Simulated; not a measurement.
# ZrB (Fm-3m): a series of runs

One crystal, ZrB, is run at these levels: PBE; tasks: band structure, single point, equation of state.

All numbers are computed with an electronic-structure code; they aren't measurements. Logs are shortened: lines on timing, memory, paths and dates and some standing lists are left out, and cuts for length are marked.

## 1. Starting point

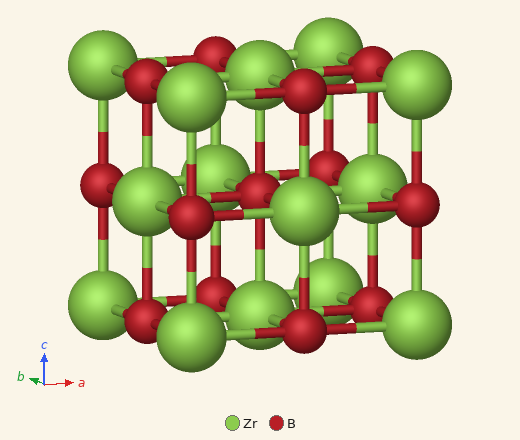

The structure, seen slightly off an axis (zirconium green, boron red).

## 2. Band structure, PBE

Input file input.yaml:

```yaml
crystal:
  lattice:
    - [0.0, 2.325, 2.325]
    - [2.325, 0.0, 2.325]
    - [2.325, 2.325, 0.0]
  atoms:
    - { symbol: Zr, position: [0.0, 0.0, 0.0] }
    - { symbol: B, position: [0.5, 0.5, 0.5] }
hamiltonian:
  xc: pbe
  pseudopotentials: { kind: paw }
kpoints:
  mp_grid: { grid: [10, 10, 10] }
  band_path:
    path:
      - [[0.0, 0.0, 0.0], [0.5, 0.0, 0.5], [0.5, 0.25, 0.75], [0.375, 0.375, 0.75], [0.0, 0.0, 0.0], [0.5, 0.5, 0.5], [0.625, 0.25, 0.625], [0.5, 0.25, 0.75], [0.5, 0.5, 0.5], [0.375, 0.375, 0.75]]
      - [[0.625, 0.25, 0.625], [0.5, 0.0, 0.5]]
    npoints: 14
scf:
  occupations: { method: fermi_dirac, width: 0.05 }
  n_extra_bands: 6
output:
  forces: true
  stress: true
  eigenvalues: true
  fatbands: true
```

Potentials or basis: built-in PAW.

Started as:

```
$ dft run input.yaml --threads 2 --pin off --max-ram 5632MiB --backend cpu --events-out ev --progress --plain --runs-dir out
```

Output:

```text
Warning: RAYON_NUM_THREADS=2 ignored (pool sized by the plan → 2); use --threads N
scf.n_extra_bands = 6 over 8 filled bands (N_el = 15.0): the run solves 14 bands
Engine: dft, x86_64-unknown-linux-gnu
Pseudopotentials: kind: paw
Pseudopotential: Zr, paw, valence charge 12, recommended cutoff 420 eV (normal), Zr.paw
Pseudopotential: B, paw, valence charge 3, recommended cutoff 420 eV (normal), B.paw
Functional definition: PBE
  parameter kappa = 0.804
  parameter beta = 0.06672455060314922
  exchange = pbe_x(kappa = kappa, mu = beta*pi^2/3)
  correlation = pbe_c(beta = beta)
Crystal: 2 atoms, lattice volume = 25.136 Å³
Basis set: ecut = 420 eV, 531 PW (Γ), exchange–correlation on 48×48×48 points (8 copies of the dense FFT grid, shifted against one another)
Bands: 14, of which v1, the nominal top of the filled ones, is band 8 counted from 1 (7 counted from 0)
Symmetry: 48 space group operations
Space group: Fm-3m (ITA 225), of the structure as read, at distance tolerance 2.9e-5 Å
k-points: 47 of 1000
Non-local potential: Zr, projectors of the file, l = 0: 3, l = 1: 2, l = 2: 2, l = 3: 2
Non-local potential: B, projectors of the file, l = 0: 2, l = 1: 2, l = 2: 1
PAW form: soft (Blöchl's): semilocal exchange-correlation on the pseudo side does not see the compensation charge
PAW one-centre angular grid: Zr, 590 points (default); XC on 64 Gauss nodes
PAW one-centre angular grid: B, 110 points (default); XC on 64 Gauss nodes
Initial density: superposition of atomic densities (neutral atoms: chi_scale 0, normalization atom), corrected by the library's trained network
Initial wavefunctions: pseudopotential atomic-orbital guess
Functional: x = pbe(κ = 0.804, μ = 0.2195149727645171), c = pbe(β = 0.06672455060314922)
SCF iter   1: F=—  HF=-4340.124157 eV  |F-HF|=—  |Δ(HF+E_count)|=         —  Δρ=3.36e-3  dr2=2.68e-3  ethr=1.77e-3  ⟨swp⟩=5.1  Hψ=3240  notcnv=0  defer=2
preconditioner: auto → none  [metal: Δε(μ)=0.072 eV  Ē_g=20.388 eV  σ=0.050 eV  W_gap=0.34  n_scr=8 (ndim 8)  ℏωp=26.7 eV  f_vac=0.000  D(μ)=1.05/eV (n_scr^D=14)  sad-step TF]
SCF iter   2: F=—  HF=-4340.123709 eV  |F-HF|=—  |Δ(HF+E_count)|=   4.48e-4  Δρ=2.15e-3  dr2=1.08e-3  ethr=1.79e-5  ⟨swp⟩=1.8  Hψ=1141  notcnv=0  defer=23
SCF iter   3: F=—  HF=-4340.123519 eV  |F-HF|=—  |Δ(HF+E_count)|=   1.90e-4  Δρ=2.97e-4  dr2=2.20e-5  ethr=7.22e-6  ⟨swp⟩=2.0  Hψ=836  notcnv=0  defer=23
SCF iter   4: F=—  HF=-4340.123516 eV  |F-HF|=—  |Δ(HF+E_count)|=   2.29e-6  Δρ=9.94e-5  dr2=1.74e-6  ethr=1.47e-7  ⟨swp⟩=2.1  Hψ=878  notcnv=0  defer=23
iter 5 did not close the SCF: its close was put off for the readings that it lacked (scf_convergence_deferred on its scf_iter line)
SCF iter   5: F=-4340.123516 eV  HF=-4340.123516 eV  |F-HF|=6.99e-9  |Δ(HF+E_count)|=   3.94e-7  Δρ=8.78e-6  dr2=1.11e-8  ethr=1.16e-8  ⟨swp⟩=2.1  Hψ=718  notcnv=0  defer=23
SCF iter   6: F=-4340.123516 eV  HF=-4340.123516 eV  |F-HF|=4.27e-11  |Δ(HF+E_count)|=   4.80e-9  Δρ=1.10e-6  dr2=8.06e-11  ethr=7.42e-11  ⟨swp⟩=5.1  Hψ=2692  notcnv=0
SCF 1 converged in 6 iterations: F = -4340.123516 eV  dr2 = 8.06e-11
NSCF: frozen V_eff on 142 k-points
SCF converged after 6 iterations
Free energy (F): -4340.123516 eV
Harris-Foulkes:  -4340.123516 eV  (|F-HF|=4.27e-11)
Internal energy: -4340.114844 eV  (E = F + TS)
E sigma→0 (E₀):  -4340.119180 eV
Entropy (-TS):   -0.008672 eV (-4.336 meV/atom)
Fermi energy:    14.552691 eV
--- Per-component energies (eV) ---
  E_band       = -41.897236
  E_kinetic    = 388.634250
  E_local      = -561.349123  (includes V_loc(G=0)·N_el)
  E_nonlocal   = 92.661134
  E_hartree    = 177.357411
  E_xc         = -196.888599
  E_vxc        = -233.209609  (∫ρ·V_xc dr)
  E_paw        = -3032.903412  (= ΣΔE_a)
  E_vpaw       = -83.348631  (= ΣTr[D̂ρ^β])
  E_aug_tail   = 0.000018  (compensation charges beyond the density's cutoff)
  E_ewald      = -1207.626524
  E_smearing   = -0.008672  (= −TS)
  E_closure    = -0.000000  (closes the sum)
  Σ components = -4340.123516   (vs F -4340.123516, Δ=0.00e0)
--- Forces (eV/Å), atoms counted from 1 ---
  atom   1  Zr    -0.00000000     0.00000000    -0.00000000
  atom   2  B      0.00000000     0.00000000    -0.00000000
  max |Σ_I F_I| component: 3.19e-30 eV/Å
--- Stress (GPa, compression-positive) ---
       34.606149       0.000000      -0.000000
        0.000000      34.606149      -0.000000
        0.000000       0.000000      34.606149
  P = ⅓ Tr σ = 34.6061 GPa (346.061 kbar)
--- Band table (eV; the first three rows and the last of 47) ---
  k-point 0: bands = ["-32.2009", "-9.9478", "-9.9478", "-9.9478", "6.2301", "16.4850", "16.4850", "16.4850", "18.2621", "18.2621", "18.3695", "18.3695", "18.3695", "25.6890"]
  k-point 1: bands = ["-32.1895", "-10.0462", "-9.9569", "-9.9569", "6.5026", "15.7144", "16.1807", "16.1807", "17.1574", "17.1574", "18.7450", "20.3159", "20.3159", "26.3493"]
  k-point 2: bands = ["-32.1596", "-10.2958", "-9.9805", "-9.9805", "7.2522", "14.3642", "14.9637", "14.9637", "17.6728", "17.6728", "19.2193", "22.5669", "22.5669", "27.7187"]
  k-point 46: bands = ["-32.0395", "-10.6296", "-10.4669", "-10.2905", "8.9276", "13.4775", "13.7461", "13.8673", "18.9872", "20.4623", "21.5077", "22.7171", "24.7631", "29.6764"]
```

It took 1.1 s on 2 threads of Intel Xeon Platinum 8488C (Sapphire Rapids), shared host; peak memory 0.36 GiB.

What came out:

```yaml
Free_energy: -4340.1235 eV
Pressure: 34.6 GPa
Band_gap_on_the_k_mesh: none (metal or under the smearing width)
```

Levels at the corners of the path, in eV from the Fermi level:
```csv
point,band 5,band 6,band 7,band 8,band 9,band 10,band 11,band 12
Γ,-8.32,1.93,1.93,1.93,3.71,3.71,3.82,3.82
X,-6.50,-1.11,-0.29,2.55,2.55,5.48,6.94,6.94
W,-5.50,-0.96,-0.96,-0.96,5.20,5.20,6.96,8.36
K,-5.66,-1.73,-0.71,0.28,3.22,6.06,7.29,9.25
Γ,-8.32,1.93,1.93,1.93,3.71,3.71,3.82,3.82
L,-4.18,-3.61,-1.41,-1.41,5.78,5.78,7.38,8.26
U,-5.66,-1.73,-0.71,0.28,3.22,6.06,7.29,9.25
W,-5.50,-0.96,-0.96,-0.96,5.20,5.20,6.96,8.36
L,-4.18,-3.61,-1.41,-1.41,5.78,5.78,7.38,8.26
K,-5.66,-1.73,-0.71,0.28,3.22,6.06,7.29,9.25
U,-5.66,-1.73,-0.71,0.28,3.22,6.06,7.29,9.25
X,-6.50,-1.11,-0.29,2.55,2.55,5.48,6.94,6.94
```

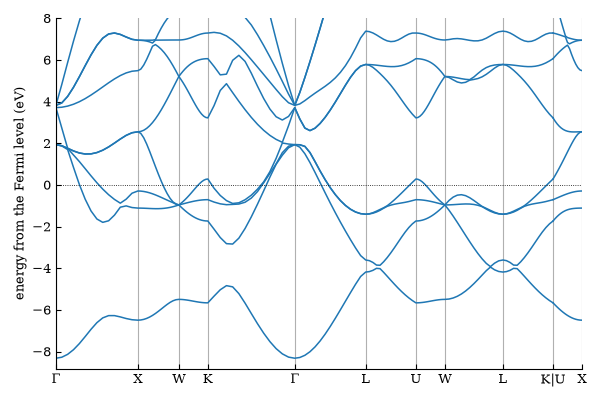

Bands along the path. Deeper bands lie below the picture.

Caveat: the pressure on the cell as given is tens of GPa.

## 3. Single point, PBE, 11.81 Å³/atom (volume scaled by 0.94)

Input file input.yaml:

```yaml
crystal:
  lattice:
    - [0.0, 2.2775377028, 2.2775377028]
    - [2.2775377028, 0.0, 2.2775377028]
    - [2.2775377028, 2.2775377028, 0.0]
  atoms:
    - { symbol: Zr, position: [0.0, 0.0, 0.0] }
    - { symbol: B, position: [0.5, 0.5, 0.5] }
hamiltonian:
  xc: pbe
  pseudopotentials: { kind: paw }
kpoints:
  mp_grid: { grid: [10, 10, 10] }
scf:
  occupations: { method: fermi_dirac, width: 0.05 }
output:
  forces: true
  stress: true
  eigenvalues: true
```

Potentials or basis: built-in PAW.

Started as:

```
$ dft run input.yaml --threads 2 --pin off --max-ram 5632MiB --backend cpu --events-out ev --progress --plain --runs-dir out
```

Output:

```text
Warning: RAYON_NUM_THREADS=2 ignored (pool sized by the plan → 2); use --threads N
[... 9 set-up lines as earlier in the session ...]
Crystal: 2 atoms, lattice volume = 23.628 Å³
Basis set: ecut = 420 eV, 459 PW (Γ), exchange–correlation on 48×48×48 points (8 copies of the dense FFT grid, shifted against one another)
Bands: 12, of which v1, the nominal top of the filled ones, is band 8 counted from 1 (7 counted from 0)
[... 2 set-up lines as earlier in the session ...]
k-points: 47 of 1000
[... 3 set-up lines as earlier in the session ...]
[... 29 lines left out ...]
  E_paw        = -3033.210413  (= ΣΔE_a)
  E_vpaw       = -83.699944  (= ΣTr[D̂ρ^β])
  E_aug_tail   = 0.000022  (compensation charges beyond the density's cutoff)
  E_ewald      = -1232.792618
  E_smearing   = -0.007505  (= −TS)
  E_closure    = 0.000000  (closes the sum)
  Σ components = -4339.710371   (vs F -4339.710371, Δ=0.00e0)
--- Forces (eV/Å), atoms counted from 1 ---
  atom   1  Zr    -0.00000000     0.00000000    -0.00000000
  atom   2  B      0.00000000    -0.00000000     0.00000000
  max |Σ_I F_I| component: 7.56e-31 eV/Å
--- Stress (GPa, compression-positive) ---
       53.968162      -0.000000       0.000000
        0.000000      53.968162      -0.000000
       -0.000000      -0.000000      53.968162
  P = ⅓ Tr σ = 53.9682 GPa (539.682 kbar)
--- Band table (eV; the first three rows and the last of 47) ---
  k-point 0: bands = ["-30.9239", "-8.6142", "-8.6142", "-8.6142", "7.1776", "17.5605", "17.5605", "17.5605", "19.5053", "19.5053", "19.5441", "19.5441"]
  k-point 1: bands = ["-30.9090", "-8.7371", "-8.6251", "-8.6251", "7.4741", "16.7580", "17.2505", "17.2505", "18.2877", "18.2877", "19.9506", "21.6493"]
  k-point 2: bands = ["-30.8698", "-9.0471", "-8.6535", "-8.6535", "8.2785", "15.3821", "15.9674", "15.9674", "18.8397", "18.8397", "20.4635", "24.0494"]
  k-point 46: bands = ["-30.7117", "-9.4565", "-9.2555", "-9.0371", "9.8777", "14.5018", "14.8758", "14.8944", "20.2731", "21.8541", "23.0382", "24.3710"]
```

Wall time 0.49 s (2 threads of Intel Xeon Platinum 8488C (Sapphire Rapids), shared host); peak memory 0.36 GiB.

Results:

```
Free energy            : -4339.7104 eV
Pressure               : 54.0 GPa
Band gap on the k mesh : none (metal or under the smearing width)
```

## 4. Single point, PBE, 12.07 Å³/atom (volume scaled by 0.96)

input.yaml, as its differences from that of step 3:

```diff
@@ -2,5 +2,5 @@
   lattice:
-    - [0.0, 2.2775377028, 2.2775377028]
-    - [2.2775377028, 0.0, 2.2775377028]
-    - [2.2775377028, 2.2775377028, 0.0]
+    - [0.0, 2.2935772291, 2.2935772291]
+    - [2.2935772291, 0.0, 2.2935772291]
+    - [2.2935772291, 2.2935772291, 0.0]
   atoms:
```

Started as:

```
$ dft run input.yaml --threads 2 --pin off --max-ram 5632MiB --backend cpu --events-out ev --progress --plain --runs-dir out
```

Run time: 0.47 s. Hardware: 2 threads of Intel Xeon Platinum 8488C (Sapphire Rapids), shared host; peak memory 0.35 GiB.

Results (log left out):

```
Free energy            : -4339.8686 eV
Pressure               : 47.0 GPa
Band gap on the k mesh : none (metal or under the smearing width)
```

## 5. Single point, PBE, 12.32 Å³/atom (volume scaled by 0.98)

input.yaml, as its differences from that of step 4:

```diff
@@ -2,5 +2,5 @@
   lattice:
-    - [0.0, 2.2935772291, 2.2935772291]
-    - [2.2935772291, 0.0, 2.2935772291]
-    - [2.2935772291, 2.2935772291, 0.0]
+    - [0.0, 2.309395503, 2.309395503]
+    - [2.309395503, 0.0, 2.309395503]
+    - [2.309395503, 2.309395503, 0.0]
   atoms:
@@ -19 +19,5 @@
   eigenvalues: true
+  write_density: true
+  write_potential: true
+  elf: true
+  volumetric_format: npy
```

Started as:

```
$ dft run input.yaml --threads 2 --pin off --max-ram 5632MiB --backend cpu --events-out ev --progress --plain --runs-dir out
```

Wall time 0.61 s (2 threads of Intel Xeon Platinum 8488C (Sapphire Rapids), shared host); peak memory 0.36 GiB.

The run converged. Its results:

```
Free energy            : -4340.0058 eV
Pressure               : 40.5 GPa
Band gap on the k mesh : none (metal or under the smearing width)
```

## 6. Single point, PBE, 12.57 Å³/atom

Input file input.yaml:

```yaml
crystal:
  lattice:
    - [0.0, 2.325, 2.325]
    - [2.325, 0.0, 2.325]
    - [2.325, 2.325, 0.0]
  atoms:
    - { symbol: Zr, position: [0.0, 0.0, 0.0] }
    - { symbol: B, position: [0.5, 0.5, 0.5] }
hamiltonian:
  xc: pbe
  pseudopotentials: { kind: paw }
kpoints:
  mp_grid: { grid: [10, 10, 10] }
scf:
  occupations: { method: fermi_dirac, width: 0.05 }
output:
  forces: true
  stress: true
  eigenvalues: true
```

Potentials or basis: built-in PAW.

Started as:

```
$ dft run input.yaml --threads 2 --pin off --max-ram 5632MiB --backend cpu --events-out ev --progress --plain --runs-dir out
```

It took 0.5 s on 2 threads of Intel Xeon Platinum 8488C (Sapphire Rapids), shared host; peak memory 0.35 GiB.

The run converged. Its results:

* Free energy: -4340.1235 eV
* Pressure: 34.6 GPa
* Band gap on the k mesh: none (metal or under the smearing width)

## 7. Single point, PBE, 12.82 Å³/atom (volume scaled by 1.02)

input.yaml, as its differences from that of step 6:

```diff
@@ -2,5 +2,5 @@
   lattice:
-    - [0.0, 2.325, 2.325]
-    - [2.325, 0.0, 2.325]
-    - [2.325, 2.325, 0.0]
+    - [0.0, 2.3403977997, 2.3403977997]
+    - [2.3403977997, 0.0, 2.3403977997]
+    - [2.3403977997, 2.3403977997, 0.0]
   atoms:
```

Started as:

```
$ dft run input.yaml --threads 2 --pin off --max-ram 5632MiB --backend cpu --events-out ev --progress --plain --runs-dir out
```

Run time: 0.53 s. Hardware: 2 threads of Intel Xeon Platinum 8488C (Sapphire Rapids), shared host; peak memory 0.35 GiB.

Results (log left out):

| Item | Value |
| --- | --- |
| Free energy | -4340.2235 eV |
| Pressure | 29.2 GPa |
| Band gap on the k mesh | none (metal or under the smearing width) |

## 8. Single point, PBE, 13.07 Å³/atom (volume scaled by 1.04)

input.yaml, as its differences from that of step 7:

```diff
@@ -2,5 +2,5 @@
   lattice:
-    - [0.0, 2.3403977997, 2.3403977997]
-    - [2.3403977997, 0.0, 2.3403977997]
-    - [2.3403977997, 2.3403977997, 0.0]
+    - [0.0, 2.3555956139, 2.3555956139]
+    - [2.3555956139, 0.0, 2.3555956139]
+    - [2.3555956139, 2.3555956139, 0.0]
   atoms:
```

Started as:

```
$ dft run input.yaml --threads 2 --pin off --max-ram 5632MiB --backend cpu --events-out ev --progress --plain --runs-dir out
```

Wall time 0.51 s (2 threads of Intel Xeon Platinum 8488C (Sapphire Rapids), shared host); peak memory 0.35 GiB.

It converged, with:

| Item | Value |
| --- | --- |
| Free energy | -4340.3071 eV |
| Pressure | 24.2 GPa |
| Band gap on the k mesh | none (metal or under the smearing width) |

## 9. Single point, PBE, 13.32 Å³/atom (volume scaled by 1.06)

input.yaml, as its differences from that of step 8:

```diff
@@ -2,5 +2,5 @@
   lattice:
-    - [0.0, 2.3555956139, 2.3555956139]
-    - [2.3555956139, 0.0, 2.3555956139]
-    - [2.3555956139, 2.3555956139, 0.0]
+    - [0.0, 2.3705998121, 2.3705998121]
+    - [2.3705998121, 0.0, 2.3705998121]
+    - [2.3705998121, 2.3705998121, 0.0]
   atoms:
```

Potentials or basis: built-in PAW.

Started as:

```
$ dft run input.yaml --threads 2 --pin off --max-ram 5632MiB --backend cpu --events-out ev --progress --plain --runs-dir out
```

Run time: 0.51 s. Hardware: 2 threads of Intel Xeon Platinum 8488C (Sapphire Rapids), shared host; peak memory 0.36 GiB.

The run converged. Its results:

```yaml
Free_energy: -4340.3757 eV
Pressure: 19.6 GPa
Band_gap_on_the_k_mesh: none (metal or under the smearing width)
```

## 10. Equation of state, PBE

Potentials or basis: built-in PAW.

This step only gathers the single runs of the series.

Results:

- Equilibrium volume: outside the volumes run

Energy against volume, from the lowest point:
```
volume (Å³/atom)  energy (meV/atom)
          11.814             332.67
          12.065             253.54
          12.317             184.97
          12.568             126.10
          12.819              76.12
          13.071              34.32
          13.322               0.00
```

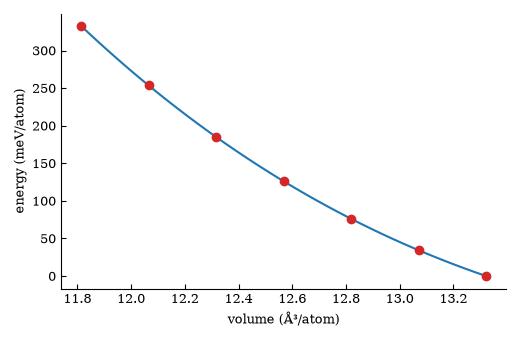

The points and the Birch-Murnaghan fit.
